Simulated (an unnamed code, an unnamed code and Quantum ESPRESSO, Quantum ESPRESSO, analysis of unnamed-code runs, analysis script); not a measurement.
# Do two programs agree on Te_O in Li2O (Fm-3m)? (unnamed code and Quantum ESPRESSO)

How far apart do two plane-wave programs put the levels and formation energies of Te_O in Li2O (Fm-3m)? Both take a cell of 81 host atoms with 1 O taken out and 1 Te put in.

Calculated with the unnamed code and Quantum ESPRESSO; two programs on one cell.

### 1. Starting point

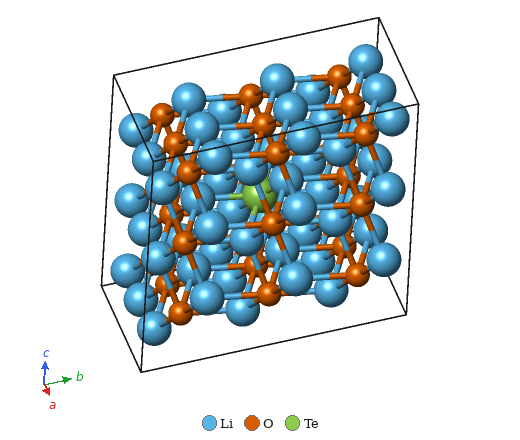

The starting structure, seen slightly off an axis (lithium blue, oxygen orange, tellurium green).

The cell holds 81 atoms: 54 Li, 26 O and 1 Te. Cell: a = 9.719 Å, b = 9.719 Å, c = 9.719 Å, α = 60.0°, β = 60.0°, γ = 60.0°. It derives from Li2O (space group Fm-3m). Nearest the centre at fractional (0.667, 0.333, 0.667): Te72 at 0.00 Å, Li31 at 1.98 Å, Li68 at 1.98 Å, Li44 at 1.98 Å, Li62 at 1.98 Å, Li58 at 1.98 Å, Li34 at 1.98 Å, Li40 at 1.98 Å.

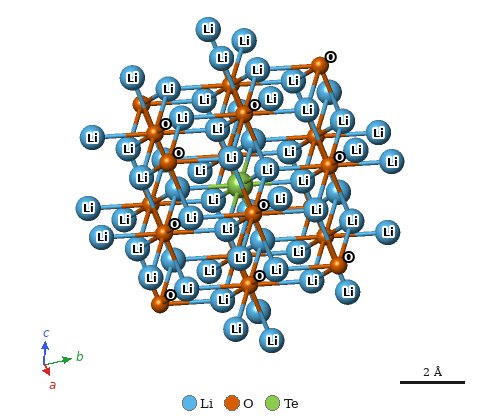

The atoms within 5 Å of the centre.

Structure file:

```xyz
81
Lattice="0.0000 6.8726 6.8726 6.8726 0.0000 6.8726 6.8726 6.8726 0.0000" Properties=species:S:1:pos:R:3 pbc="T T T"
Li    3.4363    3.4363    3.4363
Li    1.1454    1.1454    1.1454
O     0.0000    0.0000    0.0000
Li    5.7272    5.7272    3.4363
Li    3.4363    3.4363    1.1454
O     2.2909    2.2909    0.0000
Li    8.0180    8.0180    3.4363
Li    5.7272    5.7272    1.1454
O     4.5817    4.5817    0.0000
Li    5.7272    3.4363    5.7272
Li    3.4363    1.1454    3.4363
O     2.2909    0.0000    2.2909
Li    8.0180    5.7272    5.7272
Li    5.7272    3.4363    3.4363
O     4.5817    2.2909    2.2909
Li   10.3089    8.0180    5.7272
Li    8.0180    5.7272    3.4363
O     6.8726    4.5817    2.2909
Li    8.0180    3.4363    8.0180
Li    5.7272    1.1454    5.7272
O     4.5817    0.0000    4.5817
Li   10.3089    5.7272    8.0180
Li    8.0180    3.4363    5.7272
O     6.8726    2.2909    4.5817
Li   12.5997    8.0180    8.0180
Li   10.3089    5.7272    5.7272
O     9.1634    4.5817    4.5817
Li    3.4363    5.7272    5.7272
Li    1.1454    3.4363    3.4363
O     0.0000    2.2909    2.2909
Li    5.7272    8.0180    5.7272
Li    3.4363    5.7272    3.4363
O     2.2909    4.5817    2.2909
Li    8.0180   10.3089    5.7272
Li    5.7272    8.0180    3.4363
O     4.5817    6.8726    2.2909
Li    5.7272    5.7272    8.0180
Li    3.4363    3.4363    5.7272
O     2.2909    2.2909    4.5817
Li    8.0180    8.0180    8.0180
Li    5.7272    5.7272    5.7272
O     4.5817    4.5817    4.5817
Li   10.3089   10.3089    8.0180
Li    8.0180    8.0180    5.7272
O     6.8726    6.8726    4.5817
Li    8.0180    5.7272   10.3089
Li    5.7272    3.4363    8.0180
O     4.5817    2.2909    6.8726
Li   10.3089    8.0180   10.3089
Li    8.0180    5.7272    8.0180
O     6.8726    4.5817    6.8726
Li   12.5997   10.3089   10.3089
Li   10.3089    8.0180    8.0180
O     9.1634    6.8726    6.8726
Li    3.4363    8.0180    8.0180
Li    1.1454    5.7272    5.7272
O     0.0000    4.5817    4.5817
Li    5.7272   10.3089    8.0180
Li    3.4363    8.0180    5.7272
O     2.2909    6.8726    4.5817
Li    8.0180   12.5997    8.0180
Li    5.7272   10.3089    5.7272
O     4.5817    9.1634    4.5817
Li    5.7272    8.0180   10.3089
Li    3.4363    5.7272    8.0180
O     2.2909    4.5817    6.8726
Li    8.0180   10.3089   10.3089
Li    5.7272    8.0180    8.0180
O     4.5817    6.8726    6.8726
Li   10.3089   12.5997   10.3089
Li    8.0180   10.3089    8.0180
Te    6.8726    9.1634    6.8726
Li    8.0180    8.0180   12.5997
Li    5.7272    5.7272   10.3089
O     4.5817    4.5817    9.1634
Li   10.3089   10.3089   12.5997
Li    8.0180    8.0180   10.3089
O     6.8726    6.8726    9.1634
Li   12.5997   12.5997   12.5997
Li   10.3089   10.3089   10.3089
O     9.1634    9.1634    9.1634
```

Screening for the image-charge correction: ε∞ = 2.94, ε0 = 7.43, from a response run on this crystal (DFPT, PBEsol, ph.x of Quantum ESPRESSO) at that run's own cell.

The cell's shortest repeat is 9.7 Å.

### 2. The unnamed code: the charge states

Each charge needs its own total energy at its own relaxed structure. The first state starts from small random displacements of the atoms near the defect, and the others from the structure of a charge already relaxed. A uniform background keeps charged cells neutral.

Method: plane-wave PAW DFT, PBEsol. One state in full; the table below says how the others differ.

input.yaml

```yaml
crystal:
  lattice:
    - [0.0, 6.8725859232, 6.8725859232]
    - [6.8725859232, 0.0, 6.8725859232]
    - [6.8725859232, 6.8725859232, 0.0]
  atoms:
    - { symbol: Li, position: [0.2489877915, 0.250765165, 0.2491496668] }
    - { symbol: Li, position: [0.0840758504, 0.0809749509, 0.0843818097] }
[... 6 atom lines left out ...]
    - { symbol: O, position: [0.0095649552, -0.0093866389, 0.66664133] }
[... 5 atom lines left out ...]
    - { symbol: O, position: [0.0095104436, 0.3337250109, 0.3235542353] }
[... 15 atom lines left out ...]
    - { symbol: Li, position: [0.5677458902, 0.2349314523, 0.5676380734] }
[... 2 atom lines left out ...]
    - { symbol: Li, position: [0.5673670671, 0.2349863369, 0.9626177336] }
[... 5 atom lines left out ...]
    - { symbol: Li, position: [0.5676072835, 0.6294218475, 0.5678974185] }
[... 3 atom lines left out ...]
    - { symbol: Li, position: [0.3704325651, 0.4324243687, 0.7655048003] }
[... 13 atom lines left out ...]
    - { symbol: Li, position: [0.9621011886, 0.235106927, 0.5678855596] }
[... 3 atom lines left out ...]
    - { symbol: Li, position: [0.7652599548, 0.0378236618, 0.7655035807] }
    - { symbol: O, position: [0.6665621165, -0.0095789306, 0.6666773178] }
[... 4 atom lines left out ...]
    - { symbol: Li, position: [0.7653361173, 0.4323850733, 0.3709319373] }
[... 2 atom lines left out ...]
    - { symbol: Li, position: [0.7652690438, 0.432382824, 0.7655605261] }
    - { symbol: Te, position: [0.6662951709, 0.3336516781, 0.6667874694] }
[... 8 atom lines left out ...]
    - { symbol: O, position: [0.6663052794, 0.6768607533, 0.6666809038] }
total_charge: -1
basis:
  ecutwfc: 420
  xc_grid: 2
hamiltonian:
  xc: pbesol
  pseudopotentials: { kind: paw, paw: { folder: soft_1 }, xc_functional: pbe }
kpoints:
  mp_grid: { grid: [1, 1, 1], shift: [0.25, 0.25, 0.25] }
magnetization:
  spin_polarized: true
  initial_magnetization: 1
  spin_locking: { lock_magnetization: hard }
scf:
  occupations: { method: fixed }
  max_iter: 100
output:
  forces: true
  eigenvalues: unsolved
  write_density: true
  write_potential: true
  volumetric_format: npy
relax:
  f_tol: 0.02
  max_steps: 70
```

Launch:

```sh
> dft run input.yaml --threads 4 --pin off --max-ram 16015MiB --backend cpu --events-out ev --progress --plain --runs-dir out
```

Numbers of over 12 decimals in the logs are rounded to 6 here.

What it wrote:

```text
[... repeated set-up lines and file paths are left out, and long positions are rounded to six places ...]
settings of this run that can trade accuracy for cost: output.eigenvalues: unsolved. Do not mix this run's numbers with those of runs without the same settings; the input reference describes each key
The last accepted step is kept in <dir> (removed where the run ends without a failure and the disk answers)
Engine: dft, x86_64-unknown-linux-gnu
Pseudopotentials: kind: paw
Pseudopotential: Li, paw, valence charge 3, recommended cutoff 420 eV (normal), soft_1/Li.paw
Pseudopotential: O, paw, valence charge 6, recommended cutoff 420 eV (normal), soft_1/O.paw
Pseudopotential: Te, paw, valence charge 16, recommended cutoff 420 eV (normal), soft_1/Te.paw
Functional definition: PBEsol
  exchange = pbesol_x
  correlation = pbesol_c
Crystal: 81 atoms, lattice volume = 649.218 Å³
[...]
- { symbol: Li, position: [0.084318, 0.080500, 0.084597] }
[...]
- { symbol: O, position: [0.009075, -0.008926, 0.666645] }
[...]
- { symbol: Li, position: [0.567299, 0.234493, 0.567328] }
[...]
- { symbol: Li, position: [0.567168, 0.234624, 0.963434] }
[...]
- { symbol: Li, position: [0.567304, 0.630321, 0.567557] }
[...]
- { symbol: Li, position: [0.369647, 0.432762, 0.765790] }
[...]
- { symbol: Li, position: [0.963057, 0.234679, 0.567542] }
    [... 3 atoms left out ...]
    - { symbol: Li, position: [0.765571, 0.036965, 0.765805] }
    [... 5 atoms left out ...]
    - { symbol: Li, position: [0.765602, 0.432742, 0.370024] }
    [... 2 atoms left out ...]
    - { symbol: Li, position: [0.765652, 0.432823, 0.765923] }
    - { symbol: Te, position: [0.666359, 0.333650, 0.666738] }
    [... 9 atoms left out ...]
settings of this run that can trade accuracy for cost: output.eigenvalues: unsolved. Do not mix this run's numbers with those of runs without the same settings; the input reference describes each key
[key lines of the parts left out:]
SCF converged after 3 iterations
Magnetization: 1.0000 μB (168.0000 up, 167.0000 down)
Free energy (F): -32513.620696 eV
Fermi energy:    8.612731 (↑ 8.612731, ↓ 4.634247) eV
```

The job ended after 69 s (4 threads of AMD EPYC 7R43, shared host; peak memory 1.8 GiB; 4.4 min of CPU time).

The runs, on 4 threads of AMD EPYC 7R43, shared host:

```csv
charge,moment held (μB),k-points,occupations,outcome,force calls,largest force component (eV/Å),time
0,no spin,"one point at (¼, ¼, ¼)",fixed,converged,6,0.012,67 s
−1,1,"one point at (¼, ¼, ¼)",fixed,converged,4,0.016,69 s
+1,1,"one point at (¼, ¼, ¼)",fixed,not converged,-,-,98 s
+1,1,"one point at (¼, ¼, ¼)",0.01 eV wide,converged,4,0.017,84 s
```

### 3. Quantum ESPRESSO: the charge states

Each charge needs its own total energy at its own relaxed structure. Quantum ESPRESSO starts from the structures that the unnamed code relaxed in the same cell. A uniform background keeps charged cells neutral.

Method: Quantum ESPRESSO plane-wave DFT, PBEsol, GBRV 1.5 PBEsol potentials. One state in full; the table below says how the others differ.

pw.in

```
&CONTROL
  calculation = 'relax'
  prefix = 'pwscf'
  outdir = './tmp'
  pseudo_dir = './pseudo'
  tprnfor = .true.
  disk_io = 'low'
  nstep = 70
  forc_conv_thr = 0.00078
  etot_conv_thr = 0.0001
/
&SYSTEM
  ibrav = 0
  nat = 81
  ntyp = 3
  ecutwfc = 40
  ecutrho = 324
  nbnd = 167
  occupations = 'fixed'
  nspin = 2
  starting_magnetization(1) = 0.1667
  starting_magnetization(2) = 0.0833
  starting_magnetization(3) = 0.0833
  tot_magnetization = 1
  tot_charge = -1
  nosym = .true.
/
&ELECTRONS
  conv_thr = 8d-08
  electron_maxstep = 100
  mixing_beta = 0.3
/
&IONS
  ion_dynamics = 'bfgs'
/
ATOMIC_SPECIES
Li     6.9400 li_pbesol_v1.4.uspp.F.UPF
O     15.9990 o_pbesol_v1.2.uspp.F.UPF
Te   127.6000 te_pbesol_v1.uspp.F.UPF
CELL_PARAMETERS angstrom
   0.0000000000    6.8725859232    6.8725859232
   6.8725859232    0.0000000000    6.8725859232
   6.8725859232    6.8725859232    0.0000000000
ATOMIC_POSITIONS crystal
Li     0.2491014469    0.2510786107    0.2492408263
Li     0.0843184090    0.0804995125    0.0845971627
[... 6 atom lines left out ...]
O      0.0090746838   -0.0089258115    0.6666447927
[... 5 atom lines left out ...]
O      0.0090589235    0.3336953130    0.3240267523
[... 15 atom lines left out ...]
Li     0.5672985012    0.2344928358    0.5673279361
[... 2 atom lines left out ...]
Li     0.5671679680    0.2346238267    0.9634335261
[... 5 atom lines left out ...]
Li     0.5673041320    0.6303213527    0.5675566266
[... 3 atom lines left out ...]
Li     0.3696466434    0.4327617313    0.7657903930
[... 12 atom lines left out ...]
O      0.6664117020   -0.0089841215    0.0093124891
Li     0.9630567380    0.2346791069    0.5675415151
[... 3 atom lines left out ...]
Li     0.7655714471    0.0369648482    0.7658050134
[... 5 atom lines left out ...]
Li     0.7656016451    0.4327423306    0.3700239112
[... 2 atom lines left out ...]
Li     0.7656524196    0.4328229374    0.7659226456
Te     0.6663587014    0.3336499062    0.6667378197
[... 8 atom lines left out ...]
O      0.6659445272    0.6771834553    0.6662335501
K_POINTS crystal
1
0.25 0.25 0.25 1.0
```

pp_potential.in

```
&INPUTPP
  prefix = 'pwscf'
  outdir = './tmp'
  filplot = 'potential.dat'
  plot_num = 11
/
&PLOT
  nfile = 1
  filepp(1) = 'potential.dat'
  iflag = 3
  output_format = 6
  fileout = 'potential.cube'
/
```

Launch:

```sh
> OMP_NUM_THREADS=1 mpirun -n 4 pw.x -in pw.in > pw.out
> OMP_NUM_THREADS=1 mpirun -n 4 pp.x -in pp_potential.in > pp_potential.out
```

What it wrote:

```text
[shortened: banners, details of potentials and solvers, and blank lines are left out]
     Message from routine setup:
     the system is metallic, specify occupations
     one sub-group per band group will be used
     scalapack distributed-memory algorithm (size of sub-group:  2*  2 procs)
     bravais-lattice index     =            0
     lattice parameter (alat)  =      18.3668  a.u.
     unit-cell volume          =    4381.1400 (a.u.)^3
     number of atoms/cell      =           81
     number of atomic types    =            3
     number of electrons       =       325.00 (up: 163.00, down: 162.00)
     number of Kohn-Sham states=          167
     kinetic-energy cutoff     =      40.0000  Ry
     charge density cutoff     =     324.0000  Ry
     scf convergence threshold =      8.0E-08
     mixing beta               =       0.3000
     number of iterations used =            8  plain     mixing
     energy convergence thresh.=      1.0E-04
[...]
k = 0.1768 0.1768 0.1768 ( 18717 PWs)   bands (ev):
   -39.2502 -39.1951 -39.1734 -39.1731 -39.1388 -39.1351 -39.1350 -39.1264
[...]
highest occupied, lowest unoccupied level (ev):     8.3974    8.5428
!    total energy              =   -1646.44851352 Ry
     estimated scf accuracy    <       0.00000003 Ry
[...]
total magnetization       =     1.00 Bohr mag/cell
     absolute magnetization    =     1.15 Bohr mag/cell
     convergence has been achieved in  16 iterations
     Forces acting on atoms (cartesian axes, Ry/au):
     atom    1 type  1   force =     0.00028134   -0.00000963    0.00025952
[...]
Total force =     0.003226     Total SCF correction =     0.000178
[...]
bfgs converged in   1 scf cycles and   0 bfgs steps
[...]
End of BFGS Geometry Optimization
     Final energy             =   -1646.4485135235 Ry
[...]
ATOMIC_POSITIONS (crystal)
Li               0.2491014469        0.2510786107        0.2492408263
[...]
JOB DONE.
```

The runs, on 4 MPI ranks of AMD EPYC 7R43, shared host:

```csv
charge,moment held (μB),k-points,occupations,outcome,force calls,largest force component (eV/Å)
0,no spin,"one point at (¼, ¼, ¼)",fixed,converged,1,0.011
−1,1,"one point at (¼, ¼, ¼)",fixed,converged,1,0.017
+1,1,"one point at (¼, ¼, ¼)",0.01 eV wide,converged,1,0.019
```

### 4. Corrections

A charged cell interacts with its periodic copies and the background. The energy of a point charge, screened by the host's static dielectric constant, removes the leading part. The potential at far atoms (Gaussian weight of 0.7 Å), less the host's and less the model's, gives a shift, which enters times the charge. Each program has its own host run, band edges and elemental references.

unnamed code, by state, in eV:

```csv
charge,moment (μB),"energy over the host, electrons at the valence top",point-charge term,shift at far sites,its spread,correction
0,0,-6335.79,0.000,0.359,0.146,0.000
−1,1,-6330.00,0.323,0.484,0.172,-0.160
+1,1,-6337.44,0.323,0.317,0.150,0.640
```

Quantum ESPRESSO, by state, in eV:

```csv
charge,moment (μB),"energy over the host, electrons at the valence top",point-charge term,shift at far sites,its spread,correction
0,0,84.411,0.000,0.222,0.138,0.000
−1,1,90.079,0.323,0.347,0.166,-0.023
+1,1,82.881,0.323,0.182,0.141,0.505
```

### 5. Side by side

Gap and levels in eV, each from its own valence top; in brackets without the correction:

```csv
program,gap,(+1/0),(0/−1)
unnamed code,4.876,1.017 (1.657),5.629 (5.789)
Quantum ESPRESSO,4.891,1.024 (1.530),5.645 (5.668)
```

Formation energies in eV, Fermi level at the valence top, the exchanged atoms taken from or given to their elements:

```csv
charge,unnamed code,Quantum ESPRESSO,difference
+1,6.504,6.603,0.099
0,7.521,7.628,0.107
−1,13.150,13.272,0.122
```

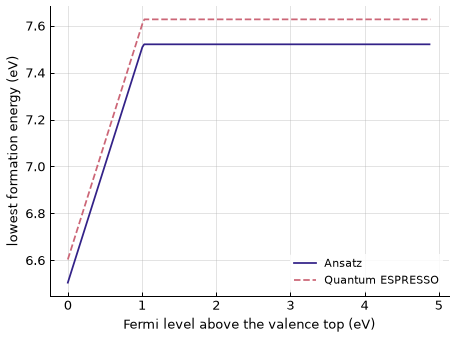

Lowest formation energy against the Fermi level, by program.

### 6. Outcome

```yaml
difference_in_the_gap: 0.015 eV
largest_difference_in_a_level: 0.016 eV
largest_difference_in_a_formation_energy: 0.122 eV
```

**Reading.** The corrected levels differ by at most 0.016 eV, at (0/−1), the gaps by 0.015 eV and the formation energies by 0.122 eV. The unnamed code gives (+1/0) at 1.02 eV above the valence top, in a gap of 4.88 eV (charges −1 to +1 were run). Quantum ESPRESSO gives (+1/0) at 1.02 eV above the valence top, in a gap of 4.89 eV (charges −1 to +1 were run). On the first structures the forces under Quantum ESPRESSO met the threshold at once (largest component 0.019 eV/Å), so no atom was moved. Uncorrected, the levels differ by up to 0.13 eV, since the programs set the zero of the potential differently; the shift at far sites takes that out. The remarks that follow take the numbers of the unnamed code. Of the steps between neighbouring charges, (0/−1) (5.63 eV) lies outside the gap. Where such a step puts a carrier into a host band, it costs more at these k-points than at the band edge (no band-filling term is applied), and its value means little; where the carrier stays bound, the too small gap or a large relaxation puts the step outside. At charge −1 the highest filled level, taken at these k-points, reaches the height of the host's conduction bottom or passes it, so a bound state there is at best a resonance with the band. The potential shift scatters over the far sites; times the charge that is up to 0.17 eV, a measure of how far the corrections hold. The foreign element is taken from its own standard phase; compounds that it forms with the host's elements would lower its chemical potential, for oxides and fluorides by several eV, and raise these energies as much. The elemental reference is the O2 molecule, taken at 0 K, with no correction of the binding and no zero-point energy. Core time for the states listed: 21 min with the unnamed code, the first from displaced ideal sites and the others chained to it, on shared hosts. Agreement tests the programs, not the model: both share the functional (unnamed code's PAW files were made with PBE), the cell, the sampling and the correction. What this leaves open: one k-point off the zone centre stands for the whole zone; the host was not tested for a distortion of lower energy; PBEsol makes the gap too small and tends to spread out bound carriers; spin–orbit coupling, which can matter with heavy atoms, is left out.

[Logs are printed without paths, hosts, clocks, repeated set-up lines and the standing remarks that a program may print on its own settings, such as how far it seeks lower states.]

[Hosts, paths, dates, database ids (printed as entryN), source tags and the programs' standing remarks are cut or masked in the printed files.]

[Where a table of states has a column of steps, it counts the stored structures, which are thinned; the runs took as many ionic steps or more.]

[For some hosts the program warned that the k-mesh of the response run may be too coarse for force constants and the static dielectric constant; such warnings are not shown here.]

[This study's Quantum ESPRESSO runs used version 7.5.]
